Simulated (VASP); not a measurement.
# Lattice of LaB6 across functionals and dispersion corrections, part 3 of 3

How close do the usual functionals, with and without dispersion, come to the cell of LaB6? The start is a cell from a database of measured crystal structures.

VASP 6.6.1, plane waves and PAW; the level of theory is named at each step.

Still holding for the runs below: This run has no spin polarisation. Its electron count is odd, so without a moment it is a metal by construction.

So far. Step 3 (Relaxation with LDA): It ends at 9.876 Å³/atom, -3.8 % from the start, with 0.00 GPa left. The conventional cell has a = 4.104 Å. Step 4 (Relaxation with r2SCAN): It ends at 10.24 Å³/atom, -0.2 % from the start, with -0.11 GPa left. The conventional cell has a = 4.154 Å.

## (5) Relaxation with PBE + D3(BJ)

This step: PBE with D3(BJ); plane waves and PAW (La, B) (VASP 6.6.1).

A dispersion term adds the long-range attraction that semilocal functionals lack. D3 with Becke-Johnson damping keeps a finite attraction at short range.

INCAR

```
SYSTEM = LaB6
PREC = Accurate
ENCUT = 520
EDIFF = 1E-06
NELM = 100
ISMEAR = -1
SIGMA = 0.05
LREAL = .FALSE.
ALGO = Normal
GGA = PE
IVDW = 12
NBANDS = 21
LASPH = .TRUE.
LORBIT = 11
LWAVE = .FALSE.
LCHARG = .FALSE.
KPAR = 2
IBRION = 2
NSW = 60
ISIF = 3
EDIFFG = -0.01
```

POSCAR

```
LaB6
1.0
    4.1570600000      0.0000000000      0.0000000000
    0.0000000000      4.1570600000      0.0000000000
    0.0000000000      0.0000000000      4.1570600000
La B
1 6
Direct
    0.0000000000      0.0000000000      0.0000000000
    0.1985300000      0.5000000000      0.5000000000
    0.5000000000      0.1985300000      0.5000000000
    0.8014700000      0.5000000000      0.5000000000
    0.5000000000      0.8014700000      0.5000000000
    0.5000000000      0.5000000000      0.1985300000
    0.5000000000      0.5000000000      0.8014700000
```

KPOINTS

```
Automatic mesh
0
Gamma
7 7 7
0 0 0
```

Potentials, in the order of the species: La and B (PBE family, release 64).

Run with:

```
> mpirun -np 2 vasp_std
```

The program printed:

```text
[... set-up lines as in an earlier step ...]
 entering main loop
       N       E                     dE             d eps       ncg     rms          rms(c)
[... 15 cycles as in an earlier step ...]
   1 F= -.50833204E+02 E0= -.50825639E+02  d E =-.508332E+02
[...]
2 F= -.50819273E+02 E0= -.50811061E+02  d E =0.139314E-01
[...]
3 F= -.50858560E+02 E0= -.50850682E+02  d E =-.253558E-01
[...]
4 F= -.50858516E+02 E0= -.50851052E+02  d E =0.438428E-04
[...]
5 F= -.50861356E+02 E0= -.50853681E+02  d E =-.279604E-02
[...]
reached required accuracy - stopping structural energy minimisation
```

It took 52 s on 2 MPI ranks of Intel Xeon 6975P-C (Granite Rapids), shared host; peak memory 0.39 GiB.

Parts of OUTCAR (step 5):

```text
 Edisp (eV)   -1.85784

 Edisp (eV)   -1.84754

  Total      -0.01626    -0.01626    -0.01626     0.00000    -0.00000    -0.00000
  in kB      -0.37162    -0.37162    -0.37162     0.00000    -0.00000    -0.00000
  external pressure =       -0.37 kB  Pullay stress =        0.00 kB

 POSITION                                       TOTAL-FORCE (eV/Angst)
 -----------------------------------------------------------------------------------
     -0.00000     -0.00000      4.12339        -0.000000     -0.000000      0.000000
      0.82207      2.06170      2.06170         0.004946     -0.000000     -0.000000
      2.06170      0.82207      2.06170        -0.000000      0.004946      0.000000
      3.30132      2.06170      2.06170        -0.004946      0.000000      0.000000
      2.06170      3.30132      2.06170         0.000000     -0.004946     -0.000000
      2.06170      2.06170      0.82207        -0.000000     -0.000000      0.004946
      2.06170      2.06170      3.30132         0.000000      0.000000     -0.004946
 -----------------------------------------------------------------------------------
    total drift:                               -0.000000     -0.000000     -0.000000

  FREE ENERGIE OF THE ION-ELECTRON SYSTEM (eV)
  ---------------------------------------------------
  free  energy   TOTEN  =       -50.8613558412 eV

  energy  without entropy=      -50.8460064771  energy(sigma->0) =      -50.85368116

[... 2 parts as in an earlier step ...]

[... 2 further parts left out ...]
[key lines of the parts left out:]
E-fermi :   8.8068
```

Dispersion corrections of this kind ignore metallic screening and tend to overbind metals.

Step by step:

| step | energy less that of the first step (eV) | largest force (eV/Å) | pressure (GPa) | volume (Å³) |
| --- | --- | --- | --- | --- |
| 1 | 0.0000 | 0.3084 | -4.47 | 71.84 |
| 2 | 0.0139 | 0.8357 | 3.93 | 68.90 |
| 3 | -0.0254 | 0.1772 | -0.91 | 70.50 |
| 4 | -0.0253 | 0.1950 | 0.86 | 69.71 |
| 5 | -0.0282 | 0.0049 | -0.04 | 70.11 |

| conventional cell, symmetrised | before | after | change |
| --- | --- | --- | --- |
| a (Å) | 4.157 | 4.123 | -0.8 % |
| b (Å) | 4.157 | 4.123 | -0.8 % |
| c (Å) | 4.157 | 4.123 | -0.8 % |
| volume (Å³/atom) | 10.26 | 10.02 | -2.4 % |

The relaxed structure:

```cif
data_structure
_symmetry_space_group_name_H-M 'P 1'
_symmetry_Int_Tables_number 1
_cell_length_a 4.1234
_cell_length_b 4.1234
_cell_length_c 4.1234
_cell_angle_alpha 90.000
_cell_angle_beta 90.000
_cell_angle_gamma 90.000
_cell_volume 70.11
loop_
_atom_site_label
_atom_site_type_symbol
_atom_site_fract_x
_atom_site_fract_y
_atom_site_fract_z
_atom_site_occupancy
La1 La 0.00000 0.00000 0.00000 1
B2 B 0.19937 0.50000 0.50000 1
B3 B 0.50000 0.19937 0.50000 1
B4 B 0.80063 0.50000 0.50000 1
B5 B 0.50000 0.80063 0.50000 1
B6 B 0.50000 0.50000 0.19937 1
B7 B 0.50000 0.50000 0.80063 1
```

It ends at 10.02 Å³/atom, -2.4 % from the start, with -0.04 GPa left. The conventional cell has a = 4.123 Å. Against plain PBE, the dispersion term moves a by -0.8 %.

## (6) The cells as a table

This step: relaxed cells at several levels; plane waves and PAW (VASP 6.6.1).

This step runs nothing: it gathers the runs above.

Lengths are those of the conventional cell; cost is the wall time of each run, as given at its step, times its ranks, without the set-up around it. Results by level, by row:

```
       level  volume (Å³/atom)  change from the start (%)  a (Å)  cost (core minutes)
         PBE             10.25                       -0.2  4.155                0.933
         LDA              9.88                       -3.8  4.104                 1.67
      r2SCAN             10.24                       -0.2  4.154                 2.93
PBE + D3(BJ)             10.02                       -2.4  4.123                 1.73
```

## (7) What came out

| Property | Result |
| --- | --- |
| volume, PBE | 10.25 Å³/atom |
| volume, LDA | 9.876 Å³/atom |
| volume, r2SCAN | 10.24 Å³/atom |
| volume, PBE + D3(BJ) | 10.02 Å³/atom |

In words: For LaB6 the levels give volumes between 9.876 Å³/atom (LDA) and 10.25 Å³/atom (PBE), a spread of 3.8 %, while the cost of the finished runs spans a factor of 3.1. Within 1 % of experiment on every length: PBE, r2SCAN and PBE + D3(BJ). The nearest, PBE, is among the cheap ones. Thermal and zero-point expansion, often some tenths of a per cent in length, bear on this order: with the measured lengths lowered by an assumed 0.4 % the nearest becomes r2SCAN. The costs hold the number of ionic steps as well as the price of the functional. Adding D3(BJ) to PBE changes the volume by -2.3 % (a by -0.8 %). Pairwise corrections of the D and TS kind ignore the screening in a metal, so they may overbind here. Within 0.02 Å all end in space group Pm-3m; the runs can't lower the symmetry of the start. Each is a single relaxation on the plane waves of the start cell, so larger changes of volume carry a basis-set error that was not tested here.

Comparison with the measured values:

| quantity | measured | PBE | LDA | r2SCAN | PBE + D3(BJ) |
| --- | --- | --- | --- | --- | --- |
| lattice constant a (Å) | 4.157 | 4.155 (-0.1 %) | 4.104 (-1.3 %) | 4.154 (-0.1 %) | 4.123 (-0.8 %) |

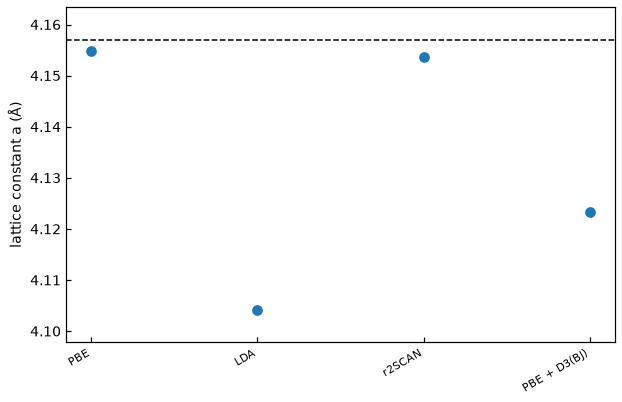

The lattice constant a by level; the dashed line is the measured value.

Measured values from arxiv:2008.00057 (2020).

Verdict: For the lattice constant a, of the levels listed nearest comes PBE (-0.1 %, good agreement) and farthest LDA (-1.3 %, fair agreement). The grades are ours: good and fair within 0.7 and 1.5 % for the lattice constant a. For lattice constants the calculation has a static lattice, without zero-point motion or thermal expansion (measured at up to 300 K).

[Lines on the potential files, build, host, timing and source positions are cut from VASP's logs without a mark.]

[Logs are printed without paths, hosts, clocks, repeated set-up lines and the standing remarks that a program may print on its own settings, such as how far it seeks lower states.]

[Hosts, paths, dates, database ids (printed as entryN), source tags and the programs' standing remarks are cut or masked in the printed files.]

[A measured line is paired with the nearest computed mode of its activity, which favours agreement.]

[In band tables of VASP the shares of atoms and orbitals are scaled to a sum of 1 inside the atoms' spheres.]
